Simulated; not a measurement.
# Infrared lines of CSO

CSO in the trigonal space group R3m, a = 6.499 Å and c = 5.983 Å. Zone-centre modes computed with PBEsol by linear response (a plane-wave cutoff of 420 eV and 6 × 6 × 6 k-points), at the computed lattice constants. Each line is drawn with a width of 8 cm⁻¹, chosen for the plot; the lines are those of transverse modes, and the longitudinal ones of polar modes lie higher.

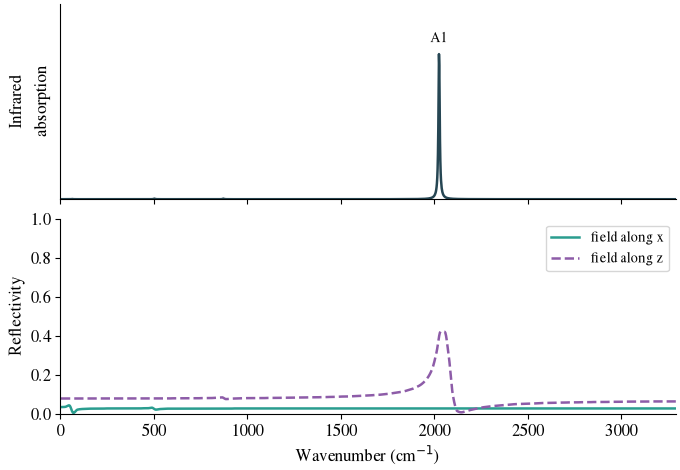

Of the 9 modes at the zone centre three are acoustic. The other 6 lie at four frequencies. Only the A1 mode at 2026.8 cm⁻¹ shows in the infrared spectrum. The reflectivity treats each mode as an oscillator whose damping is assumed to be 2 % of its frequency.

```
frequency (cm⁻¹)  modes  symmetry  infrared (strongest = 100)
            64.4      2         E                         0.2
           504.5      2         E                         0.4
           873.3      1        A1                         0.4
          2026.8      1        A1                         100
```

The run says nothing on whether this crystal structure is the stable one.

Run time: 23 s on 2 threads of Arm Neoverse V2, shared host (DFPT phonons, PBEsol, CSO, 3 atoms, k-mesh 6×6×6, cutoff 420 eV).
